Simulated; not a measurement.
# Molecular dynamics, with input and output: CH$_{4}$BrNOSi (part 1 of 2)

CH$_{4}$BrNOSi, computed with RKS revPBE-d3bj/6-31G*.

The geometry comes from this level: PBE0-D4/def2-TZVP. Figures and captions count atoms from 1; the log counts them from 0 in places.

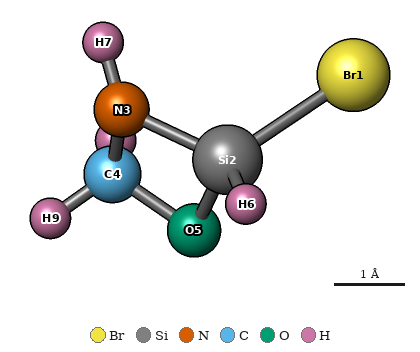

Fig. 1: The input geometry (ball-and-stick view, seen at a tilt; atoms are numbered from 1 in the order of the input).

The input
```yaml
crystal:
  periodic: [false, false, false]
  atoms:
    - {symbol: Br, position_ang: [-2.170430, 0.530073, 1.783374]}
    - {symbol: Si, position_ang: [-0.589319, 0.877526, 0.269480]}
    - {symbol: N, position_ang: [0.877581, 0.016267, 0.455279]}
    - {symbol: C, position_ang: [0.489929, -0.772284, -0.718650]}
    - {symbol: O, position_ang: [-0.694922, -0.050491, -1.100530]}
    - {symbol: H, position_ang: [-0.572857, 2.336648, 0.064118]}
    - {symbol: H, position_ang: [1.276969, -0.447105, 1.252937]}
    - {symbol: H, position_ang: [0.250242, -1.817193, -0.492410]}
    - {symbol: H, position_ang: [1.221306, -0.719740, -1.530597]}
basis:
  gaussian: {orbitals: "6-31G*"}
hamiltonian: {xc: {name: revPBE}, dispersion: d3bj}
md: {timestep: 1 fs, n_steps: 50, ensemble: nve, temperature: 1500, initial_velocities: maxwell_boltzmann, seed: 29}
```

Launched with:
```bash
dft run in.yaml --threads 4 --pin off --events-out ev --progress --plain --max-ram 10444MiB
```

Output
```
Functional definition: revPBE
  name "revPBE"
  cite "Zhang & Yang, Phys. Rev. Lett. 80, 890 (1998) doi:10.1103/PhysRevLett.80.890"
  cite "Perdew, Burke & Ernzerhof, Phys. Rev. Lett. 77, 3865 (1996) doi:10.1103/PhysRevLett.77.3865"
  parameter kappa = 1.245
  parameter beta = 0.06672455060314922
  exchange = pbe_x(kappa = kappa, mu = beta*pi^2/3)
  correlation = pbe_c(beta = beta)
1214 factors; their error is unknown
mean field evaluation 1: about -82538.7005 eV, gradient 6.6e1 eV
mean field evaluation 2: about -82509.0579 eV, gradient 1.3e2 eV
mean field evaluation 4: about -82547.1671 eV, gradient 6.4e0 eV
mean field evaluation 8: about -82547.2415 eV, gradient 2.0e-1 eV
mean field evaluation 16: about -82547.1622 eV, gradient 4.1e-4 eV
mean field -82547.16221803 eV, -3033.5522590366 hartree, gradient 4.2e-5 eV, S^2 0.000000; 0 other end points of the search recorded, 0 dependent functions left out
the calculation of the forces begins
reference -82547.16225695 eV, -3033.5522604669 hartree; 37, 37 occupied and 70, 70 virtual orbitals, 1214 factors
md step     0: t =     0.00 fs  T =  1500.0 K  F+E_penalty+E_count = -82547.71179188 eV  E_kin = 1.357230 eV  conserved = -82546.35456189 eV  (29 SCF iters)
these checks for a lower state are left out or cut short: starts, cluster_reference, orbital_swaps, neighbouring_geometries, increment
1214 factors; their error is unknown
mean field -82547.07103298 eV, -3033.5489080477 hartree, gradient 9.0e-6 eV, S^2 0.000000; 0 other end points of the search recorded, 0 dependent functions left out
the calculation of the forces begins
reference -82547.07107178 eV, -3033.5489094735 hartree; 37, 37 occupied and 70, 70 virtual orbitals, 1214 factors
md step     1: t =     1.00 fs  T =  1404.3 K  F+E_penalty+E_count = -82547.62020914 eV  E_kin = 1.270594 eV  conserved = -82546.34961536 eV  (32 SCF iters, 3 dispersion substeps)
[... from here on the SCF iterations and repeated set-up lines of each step are left out, up to the last step ...]
md step     2: t =     2.00 fs  T =  1169.0 K  F+E_penalty+E_count = -82547.39863443 eV  E_kin = 1.057733 eV  conserved = -82546.34090152 eV  (32 SCF iters, 3 dispersion substeps)
md step     3: t =     3.00 fs  T =   927.8 K  F+E_penalty+E_count = -82547.17492403 eV  E_kin = 0.839510 eV  conserved = -82546.33541353 eV  (31 SCF iters, 3 dispersion substeps)
md step     4: t =     4.00 fs  T =   775.5 K  F+E_penalty+E_count = -82547.03567860 eV  E_kin = 0.701677 eV  conserved = -82546.33400149 eV  (31 SCF iters, 3 dispersion substeps)
md step     5: t =     5.00 fs  T =   738.1 K  F+E_penalty+E_count = -82547.00396867 eV  E_kin = 0.667858 eV  conserved = -82546.33611045 eV  (32 SCF iters, 3 dispersion substeps)
md step     6: t =     6.00 fs  T =   778.4 K  F+E_penalty+E_count = -82547.04597003 eV  E_kin = 0.704312 eV  conserved = -82546.34165842 eV  (32 SCF iters, 3 dispersion substeps)
md step     7: t =     7.00 fs  T =   807.2 K  F+E_penalty+E_count = -82547.07899719 eV  E_kin = 0.730348 eV  conserved = -82546.34864951 eV  (32 SCF iters, 3 dispersion substeps)
md step     8: t =     8.00 fs  T =   747.9 K  F+E_penalty+E_count = -82547.02166288 eV  E_kin = 0.676693 eV  conserved = -82546.34496950 eV  (32 SCF iters, 3 dispersion substeps)
md step     9: t =     9.00 fs  T =   705.1 K  F+E_penalty+E_count = -82546.96571071 eV  E_kin = 0.638031 eV  conserved = -82546.32767933 eV  (32 SCF iters, 3 dispersion substeps)
md step    10: t =    10.00 fs  T =   871.0 K  F+E_penalty+E_count = -82547.12891571 eV  E_kin = 0.788122 eV  conserved = -82546.34079382 eV  (31 SCF iters, 3 dispersion substeps)
md step    11: t =    11.00 fs  T =  1087.0 K  F+E_penalty+E_count = -82547.34137545 eV  E_kin = 0.983505 eV  conserved = -82546.35787012 eV  (32 SCF iters, 3 dispersion substeps)
md step    12: t =    12.00 fs  T =  1106.5 K  F+E_penalty+E_count = -82547.35209372 eV  E_kin = 1.001183 eV  conserved = -82546.35091025 eV  (32 SCF iters, 3 dispersion substeps)
md step    13: t =    13.00 fs  T =   973.6 K  F+E_penalty+E_count = -82547.22219804 eV  E_kin = 0.880912 eV  conserved = -82546.34128567 eV  (32 SCF iters, 3 dispersion substeps)
md step    14: t =    14.00 fs  T =   827.6 K  F+E_penalty+E_count = -82547.08606592 eV  E_kin = 0.748796 eV  conserved = -82546.33726999 eV  (32 SCF iters, 3 dispersion substeps)
md step    15: t =    15.00 fs  T =   742.1 K  F+E_penalty+E_count = -82547.00784775 eV  E_kin = 0.671489 eV  conserved = -82546.33635917 eV  (32 SCF iters, 3 dispersion substeps)
md step    16: t =    16.00 fs  T =   737.6 K  F+E_penalty+E_count = -82547.00357258 eV  E_kin = 0.667390 eV  conserved = -82546.33618243 eV  (32 SCF iters, 3 dispersion substeps)
md step    17: t =    17.00 fs  T =   813.5 K  F+E_penalty+E_count = -82547.07400096 eV  E_kin = 0.736027 eV  conserved = -82546.33797431 eV  (32 SCF iters, 3 dispersion substeps)
md step    18: t =    18.00 fs  T =   928.7 K  F+E_penalty+E_count = -82547.18613273 eV  E_kin = 0.840289 eV  conserved = -82546.34584336 eV  (53 SCF iters, 3 dispersion substeps)
md step    19: t =    19.00 fs  T =   957.6 K  F+E_penalty+E_count = -82547.22384799 eV  E_kin = 0.866485 eV  conserved = -82546.35736275 eV  (32 SCF iters, 3 dispersion substeps)
md step    20: t =    20.00 fs  T =   780.2 K  F+E_penalty+E_count = -82547.05570433 eV  E_kin = 0.705948 eV  conserved = -82546.34975608 eV  (32 SCF iters, 3 dispersion substeps)
md step    21: t =    21.00 fs  T =   578.7 K  F+E_penalty+E_count = -82546.84664345 eV  E_kin = 0.523578 eV  conserved = -82546.32306509 eV  (33 SCF iters, 3 dispersion substeps)
md step    22: t =    22.00 fs  T =   658.9 K  F+E_penalty+E_count = -82546.93768232 eV  E_kin = 0.596215 eV  conserved = -82546.34146710 eV  (32 SCF iters, 3 dispersion substeps)
md step    23: t =    23.00 fs  T =   822.3 K  F+E_penalty+E_count = -82547.10267693 eV  E_kin = 0.744013 eV  conserved = -82546.35866397 eV  (32 SCF iters, 3 dispersion substeps)
md step    24: t =    24.00 fs  T =   787.3 K  F+E_penalty+E_count = -82547.06197475 eV  E_kin = 0.712334 eV  conserved = -82546.34964065 eV  (32 SCF iters, 3 dispersion substeps)
md step    25: t =    25.00 fs  T =   618.4 K  F+E_penalty+E_count = -82546.89832757 eV  E_kin = 0.559523 eV  conserved = -82546.33880505 eV  (32 SCF iters, 3 dispersion substeps)
md step    26: t =    26.00 fs  T =   480.3 K  F+E_penalty+E_count = -82546.76765135 eV  E_kin = 0.434542 eV  conserved = -82546.33310967 eV  (32 SCF iters, 3 dispersion substeps)
md step    27: t =    27.00 fs  T =   473.3 K  F+E_penalty+E_count = -82546.76041233 eV  E_kin = 0.428281 eV  conserved = -82546.33213124 eV  (33 SCF iters, 3 dispersion substeps)
md step    28: t =    28.00 fs  T =   614.8 K  F+E_penalty+E_count = -82546.89212406 eV  E_kin = 0.556308 eV  conserved = -82546.33581629 eV  (32 SCF iters, 3 dispersion substeps)
md step    29: t =    29.00 fs  T =   840.9 K  F+E_penalty+E_count = -82547.10462948 eV  E_kin = 0.760856 eV  conserved = -82546.34377356 eV  (32 SCF iters, 3 dispersion substeps)
md step    30: t =    30.00 fs  T =  1016.7 K  F+E_penalty+E_count = -82547.27492335 eV  E_kin = 0.919972 eV  conserved = -82546.35495105 eV  (32 SCF iters, 3 dispersion substeps)
md step    31: t =    31.00 fs  T =   991.3 K  F+E_penalty+E_count = -82547.25380384 eV  E_kin = 0.896910 eV  conserved = -82546.35689370 eV  (32 SCF iters, 3 dispersion substeps)
md step    32: t =    32.00 fs  T =   815.8 K  F+E_penalty+E_count = -82547.06980333 eV  E_kin = 0.738143 eV  conserved = -82546.33166070 eV  (32 SCF iters, 3 dispersion substeps)
md step    33: t =    33.00 fs  T =   819.0 K  F+E_penalty+E_count = -82547.07283852 eV  E_kin = 0.741085 eV  conserved = -82546.33175392 eV  (32 SCF iters, 3 dispersion substeps)
md step    34: t =    34.00 fs  T =   996.7 K  F+E_penalty+E_count = -82547.25936540 eV  E_kin = 0.901794 eV  conserved = -82546.35757177 eV  (31 SCF iters, 3 dispersion substeps)
md step    35: t =    35.00 fs  T =  1013.0 K  F+E_penalty+E_count = -82547.27130908 eV  E_kin = 0.916624 eV  conserved = -82546.35468520 eV  (32 SCF iters, 3 dispersion substeps)
md step    36: t =    36.00 fs  T =   827.9 K  F+E_penalty+E_count = -82547.09116644 eV  E_kin = 0.749122 eV  conserved = -82546.34204482 eV  (32 SCF iters, 3 dispersion substeps)
md step    37: t =    37.00 fs  T =   607.8 K  F+E_penalty+E_count = -82546.88514309 eV  E_kin = 0.549942 eV  conserved = -82546.33520076 eV  (32 SCF iters, 3 dispersion substeps)
md step    38: t =    38.00 fs  T =   469.4 K  F+E_penalty+E_count = -82546.75863523 eV  E_kin = 0.424681 eV  conserved = -82546.33395384 eV  (32 SCF iters, 3 dispersion substeps)
md step    39: t =    39.00 fs  T =   443.7 K  F+E_penalty+E_count = -82546.73575797 eV  E_kin = 0.401453 eV  conserved = -82546.33430473 eV  (32 SCF iters, 3 dispersion substeps)
md step    40: t =    40.00 fs  T =   525.1 K  F+E_penalty+E_count = -82546.81089535 eV  E_kin = 0.475077 eV  conserved = -82546.33581842 eV  (32 SCF iters, 3 dispersion substeps)
md step    41: t =    41.00 fs  T =   679.9 K  F+E_penalty+E_count = -82546.95669579 eV  E_kin = 0.615171 eV  conserved = -82546.34152487 eV  (31 SCF iters, 3 dispersion substeps)
md step    42: t =    42.00 fs  T =   810.6 K  F+E_penalty+E_count = -82547.08572249 eV  E_kin = 0.733444 eV  conserved = -82546.35227866 eV  (32 SCF iters, 3 dispersion substeps)
md step    43: t =    43.00 fs  T =   782.9 K  F+E_penalty+E_count = -82547.06187753 eV  E_kin = 0.708398 eV  conserved = -82546.35347936 eV  (31 SCF iters, 3 dispersion substeps)
md step    44: t =    44.00 fs  T =   657.8 K  F+E_penalty+E_count = -82546.92488081 eV  E_kin = 0.595163 eV  conserved = -82546.32971769 eV  (32 SCF iters, 3 dispersion substeps)
md step    45: t =    45.00 fs  T =   730.2 K  F+E_penalty+E_count = -82546.99533110 eV  E_kin = 0.660669 eV  conserved = -82546.33466166 eV  (32 SCF iters, 3 dispersion substeps)
md step    46: t =    46.00 fs  T =   945.2 K  F+E_penalty+E_count = -82547.21192274 eV  E_kin = 0.855205 eV  conserved = -82546.35671726 eV  (32 SCF iters, 3 dispersion substeps)
md step    47: t =    47.00 fs  T =   996.9 K  F+E_penalty+E_count = -82547.25548626 eV  E_kin = 0.902024 eV  conserved = -82546.35346239 eV  (31 SCF iters, 3 dispersion substeps)
md step    48: t =    48.00 fs  T =   858.9 K  F+E_penalty+E_count = -82547.12068547 eV  E_kin = 0.777189 eV  conserved = -82546.34349607 eV  (32 SCF iters, 3 dispersion substeps)
md step    49: t =    49.00 fs  T =   670.4 K  F+E_penalty+E_count = -82546.94327333 eV  E_kin = 0.606608 eV  conserved = -82546.33666534 eV  (32 SCF iters, 3 dispersion substeps)
these checks for a lower state are left out or cut short: starts, cluster_reference, orbital_swaps, neighbouring_geometries, increment
1214 factors; their error is unknown
mean field -82546.32336232 eV, -3033.5214316579 hartree, gradient 1.3e-5 eV, S^2 0.000000; 0 other end points of the search recorded, 0 dependent functions left out
the calculation of the forces begins
reference -82546.32340244 eV, -3033.5214331322 hartree; 37, 37 occupied and 70, 70 virtual orbitals, 1214 factors
1214 factors; their error is unknown
mean field evaluation 416: about -82546.3234 eV, gradient 7.5e-2 eV
mean field -82546.32336232 eV, -3033.5214316579 hartree, gradient 1.2e-5 eV, S^2 0.000000; 1 other end points of the search recorded, 0 dependent functions left out
the calculation of the forces begins
reference -82546.32340244 eV, -3033.5214331322 hartree; 37, 37 occupied and 70, 70 virtual orbitals, 1214 factors
md step    50: t =    50.00 fs  T =   548.6 K  F+E_penalty+E_count = -82546.83000977 eV  E_kin = 0.496404 eV  conserved = -82546.33360602 eV  (52 SCF iters, 3 dispersion substeps)
```

The run behind this (9 atoms in its input) needed 63 s of wall time on 4 threads of Arm Neoverse V1. The host was shared with other jobs. The program was a development build.
